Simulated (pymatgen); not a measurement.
# NaHF₂: X-ray and neutron lines compared

NaHF₂ (space group C2, No. 5), with a = 5.068 Å, b = 5.723 Å, c = 3.244 Å and β = 99.2° (computed by DFT). The two patterns below are simulations from the same structure, for Cu Kα radiation (1.5418 Å) and neutrons of 2.41 Å (without magnetic scattering). The axis Q = 4π sin θ/λ doesn’t depend on the wavelength, so lines of the same planes stand at the same place.

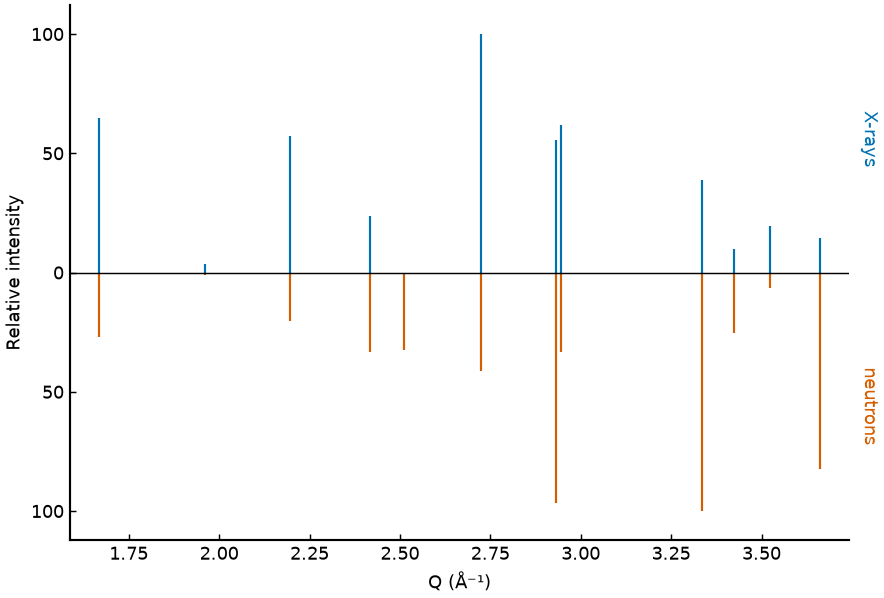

In the range that both cover, (111) (d = 2.307 Å) is the strongest line with X-rays and (220) (d = 1.883 Å) with neutrons. (221̄) goes from 15 % with X-rays to 83 % with neutrons. (111) goes from 100 % with X-rays to 41 % with neutrons. X-rays scatter from electrons, so Na with 11 of them outweighs H with 1, and the atoms' scattering falls off towards high Q. Neutrons scatter from nuclei, without such a fall-off, and with scattering lengths that have nothing to do with the number of electrons: 3.6 fm for Na, 5.7 fm for F and −3.7 fm for H. The negative sign of H means a phase opposite to that of the other nuclei. The X-ray pattern was computed with B factors of 0.9 to 1.4 Å², the neutron pattern with the atoms at rest. Both patterns are scaled to their strongest line in the range shown; lines under about 2 % are missing. The run says nothing on whether this crystal structure is the stable one.

What the underlying runs cost (pymatgen, NaHF2), all on 1 thread of Arm Neoverse V1, shared host:

| run | wall time |
| --- | --- |
| X-ray powder pattern | 1.5 s |
| neutron powder pattern | 1.5 s |
